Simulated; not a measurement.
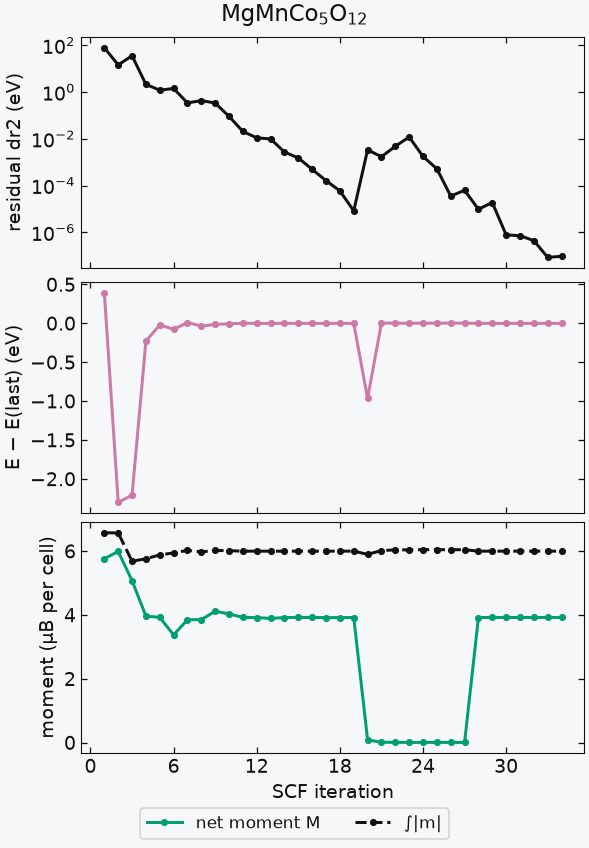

The plot shows the SCF iterations of a calculation: density residual dr2, Harris–Foulkes energy less its last value, magnetic moments. dr2 is the charge part; the magnetisation has a residual of its own.

Program: an electronic-structure code.

```
crystal:
  lattice:
    - [4.927333954, 0.0, 0.0]
    - [2.4272038314, 4.2981010536, 0.0]
    - [0.7582239255, 1.0018860223, 9.8986518459]
  atoms:
    - { symbol: Mg, position: [0.6505589, 0.59408712, 0.25111353] }
    - { symbol: Mn, position: [0.9979791, 0.98602181, 0.00178884] }
    - { symbol: Co, position: [0.65447949, 0.186893, 0.50146928], spin: 4.0 }
    - { symbol: Co, position: [0.66521338, 0.65589929, 0.98963584], spin: 4.0 }
    - { symbol: Co, position: [0.33119355, 0.31965203, 0.00217349], spin: 4.0 }
    - { symbol: Co, position: [0.31828779, 0.85259371, 0.50692979], spin: 4.0 }
    - { symbol: Co, position: [0.98399453, 0.51898443, 0.50143706], spin: 4.0 }
    - { symbol: O, position: [0.65801339, 0.3103308, 0.10190794] }
    - { symbol: O, position: [0.66145384, 0.02347098, 0.90283688] }
    - { symbol: O, position: [0.33390076, 0.54418608, 0.40065124] }
    - { symbol: O, position: [0.65708305, 0.86636302, 0.39972643] }
    - { symbol: O, position: [0.31180846, 0.17364778, 0.59368422] }
    - { symbol: O, position: [0.97246171, 0.83556732, 0.59427069] }
    - { symbol: O, position: [0.67976469, 0.46620526, 0.60080913] }
    - { symbol: O, position: [0.34361319, 0.94944909, 0.10230338] }
    - { symbol: O, position: [0.98314142, 0.62636587, 0.10220768] }
    - { symbol: O, position: [0.32654109, 0.67073853, 0.90276832] }
    - { symbol: O, position: [0.01476626, 0.33590208, 0.90316957] }
    - { symbol: O, position: [0.95574539, 0.24614181, 0.39111668] }
magnetization:
  spin_polarized: true
kpoints:
  mp_grid: { grid: [8, 8, 4] }
scf:
  occupations: { method: fermi_dirac, width: 0.05 }
hamiltonian:
  xc: pbe
  pseudopotentials: { kind: paw }
output:
  forces: true
  stress: true
  populations: true
  efg:
    quadrupole_moments_barn: { Mg: 0.1994, Mn: 0.33, Co: 0.42, O: -0.02558 }
    contact_densities: true
  write_density: true
  write_potential: true
  elf: true
  volumetric_format: npy
```

Run as:
```bash
dft run input.yaml --threads 2 --pin off --max-ram 5120MiB --backend cpu --events-out ev --progress --plain --runs-dir out
```

**Did the calculation converge?**

Converged, in 34 iterations. The residual falls unevenly and jumps up by a factor of two or more 4 times on the way down, most sharply at step 20 (by a factor of about 400).

**What happens to the magnetisation?**

The net moment goes from 5.8 to 3.9 μB per cell, with excursions between 0.0 and 6.0 on the way. ∫|m| ends at 6.0 μB.

Run time: the run behind this (19 atoms in its input) needed 41 min of wall time on 2 threads of Intel Xeon at 2.5 GHz (Skylake/Cascade Lake), with a peak memory of 4.2 GiB. The host was shared, and the program was a development build.
